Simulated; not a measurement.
## Al16SiN16: geometry relaxation (part 1 of 5)

The run: geometry relaxation of Al16SiN16 (slab, 33 atoms in the cell). Method and program: DFT PBE, scalar-relativistic, plane waves, PAW, PAW set soft_1, spin-polarised.

The structure derives from an entry of the Crystallography Open Database. The input holds or restrains some coordinates. Forces given for the steps count only the free coordinates. Figures and captions count atoms from 1; the log counts them from 0 in places.

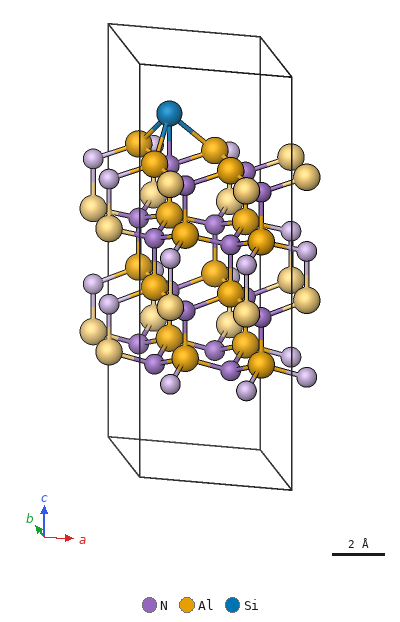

Figure 1. The input geometry (ball-and-stick view of the cell of the calculation, with the vacuum cut short, seen slightly off an axis; neighbours outside the cell are drawn fainter). An atom can appear more than once, as a periodic image.

Key numbers

| quantity | value |
| --- | --- |
| outcome | converged under the restraints of the input |
| electrons treated | 132 |
| free energy | −15409.3156 eV |
| work function, top face | 3.63 eV |
| work function, bottom face | 7.05 eV |
| Fermi energy | 1.177 eV |
| gap on the k-point mesh | none (metallic) |
| net moment of the cell | 2.38 μB |
| integrated absolute moment | 2.55 μB |
| final volume | 799.54 Å³ |
| work function (upper face) | 3.63 eV |
| largest force (length of the vector) at the end, held atoms and coordinates included | 3.011 eV/Å |
| hardware | 4 threads of Arm Neoverse V2, 24 GiB of memory available, shared host |
| wall time | 3.1 min (CPU time 12 min) |
| peak memory | 2.3 GiB |

The input
```yaml
crystal:
  lattice:
    - [6.2595366893, 0.0, 0.0]
    - [-3.1297683446, 5.4209177888, 0.0]
    - [0.0, 0.0, 23.5626209146]
  atoms:
    - { symbol: "N", position: [0.1666666667, 0.3333333333, 0.1697604021] }
    - { symbol: "N", position: [0.1666666667, 0.8333333333, 0.1697604021] }
    - { symbol: "N", position: [0.6666666667, 0.3333333333, 0.1697604021] }
    - { symbol: "N", position: [0.6666666667, 0.8333333333, 0.1697604021] }
    - { symbol: Al, position: [0.3333333333, 0.1666666667, 0.1949840282] }
    - { symbol: Al, position: [0.3333333333, 0.6666666667, 0.1949840282] }
    - { symbol: Al, position: [0.8333333333, 0.1666666667, 0.1949840282] }
    - { symbol: Al, position: [0.8333333333, 0.6666666667, 0.1949840282] }
    - { symbol: "N", position: [0.3333333333, 0.1666666667, 0.276227829] }
    - { symbol: "N", position: [0.3333333333, 0.6666666667, 0.276227829] }
    - { symbol: "N", position: [0.8333333333, 0.1666666667, 0.276227829] }
    - { symbol: "N", position: [0.8333333333, 0.6666666667, 0.276227829] }
    - { symbol: Al, position: [0.1666666667, 0.3333333333, 0.3014514551] }
    - { symbol: Al, position: [0.1666666667, 0.8333333333, 0.3014514551] }
    - { symbol: Al, position: [0.6666666667, 0.3333333333, 0.3014514551] }
    - { symbol: Al, position: [0.6666666667, 0.8333333333, 0.3014514551] }
    - { symbol: "N", position: [0.1666666667, 0.3333333333, 0.385099471] }
    - { symbol: "N", position: [0.1666666667, 0.8333333333, 0.385099471] }
    - { symbol: "N", position: [0.6666666667, 0.3333333333, 0.385099471] }
    - { symbol: "N", position: [0.6666666667, 0.8333333333, 0.385099471] }
    - { symbol: Al, position: [0.3333333333, 0.1666666667, 0.4057058484] }
    - { symbol: Al, position: [0.3333333333, 0.6666666667, 0.4057058484] }
    - { symbol: Al, position: [0.8333333333, 0.1666666667, 0.4057058484] }
    - { symbol: Al, position: [0.8333333333, 0.6666666667, 0.4057058484] }
    - { symbol: "N", position: [0.3333333333, 0.1666666667, 0.4903967409] }
    - { symbol: "N", position: [0.3333333333, 0.6666666667, 0.4903967409] }
    - { symbol: "N", position: [0.8333333333, 0.1666666667, 0.4903967409] }
    - { symbol: "N", position: [0.8333333333, 0.6666666667, 0.4903967409] }
    - { symbol: Al, position: [0.1666666667, 0.3333333333, 0.5119388441] }
    - { symbol: Al, position: [0.1666666667, 0.8333333333, 0.5119388441] }
    - { symbol: Al, position: [0.6666666667, 0.3333333333, 0.5119388441] }
    - { symbol: Al, position: [0.6666666667, 0.8333333333, 0.5119388441] }
    - { symbol: Si, position: [0.3333333333, 0.6666666667, 0.579192298], spin: 2.0 }
basis:
  ecutwfc: 420
kpoints:
  mp_grid: { grid: [6, 6, 1] }
hamiltonian:
  xc: pbe
  pseudopotentials: { kind: paw, paw: { folder: soft_1 } }
scf:
  occupations: { method: gaussian, width: 0.05 }
output:
  forces: true
  eigenvalues: true
  populations: true
magnetization:
  spin_polarized: true
relax:
  adjacent_minimum: "off"
  f_tol: 0.025
  max_steps: 16
  constraints:
    - { sites: [0, 1, 2, 3, 4, 5, 6, 7, 8, 9, 10, 11, 12, 13, 14, 15, 16, 17, 18, 19, 20, 21, 22, 23, 24, 25, 26, 27, 28, 29, 30, 31] }
    - { sites: [32], fix: xy }
efield:
  axis: 3
  dipole_correction: true
  ramp_width: 0.04
```

Launch command:
```bash
dft run input.yaml --threads 4 --pin off --max-ram 12288MiB --backend cpu --events-out ev --progress --plain --runs-dir out
```

Log
```
Engine: dft, aarch64-unknown-linux-gnu
Pseudopotentials: kind: paw
Pseudopotential: N, paw, valence charge 5, recommended cutoff 420 eV (normal), [file]
Pseudopotential: Al, paw, valence charge 3, recommended cutoff 420 eV (normal), [file]
Pseudopotential: Si, paw, valence charge 4, recommended cutoff 420 eV (normal), [file]
Functional definition: PBE
  parameter kappa = 0.804
  parameter beta = 0.06672455060314922
  exchange = pbe_x(kappa = kappa, mu = beta*pi^2/3)
  correlation = pbe_c(beta = beta)
Crystal: 33 atoms, lattice volume = 799.537 Å³
Basis set: ecut = 420 eV, 15643 PW (Γ), exchange–correlation on 90×90×320 points (8 copies of the dense FFT grid, shifted against one another)
Bands: 100, of which v1, the nominal top of the filled ones, is band 66 counted from 1 (65 counted from 0)
Symmetry: 6 space group operations
k-points: 7 of 36 (time reversal used)
Non-local potential: N, projectors of the file, l = 0: 2, l = 1: 2, l = 2: 1
Non-local potential: Al, projectors of the file, l = 0: 2, l = 1: 2, l = 2: 1
Non-local potential: Si, projectors of the file, l = 0: 2, l = 1: 2, l = 2: 1
PAW form: soft (Blöchl's): semilocal exchange-correlation on the pseudo side does not see the compensation charge
PAW one-centre angular grid: N, 110 points (default); XC on 64 Gauss nodes
PAW one-centre angular grid: Al, 110 points (default); XC on 64 Gauss nodes
PAW one-centre angular grid: Si, 110 points (default); XC on 64 Gauss nodes
Initial density: superposition of atomic densities (neutral atoms: chi_scale 0, normalization atom)
Starting moments: Σ|m| = 2 μB on 1 of 33 sites
Initial wavefunctions: pseudopotential atomic-orbital guess
Functional: x = pbe(κ = 0.804, μ = 0.2195149727645171), c = pbe(β = 0.06672455060314922)
```
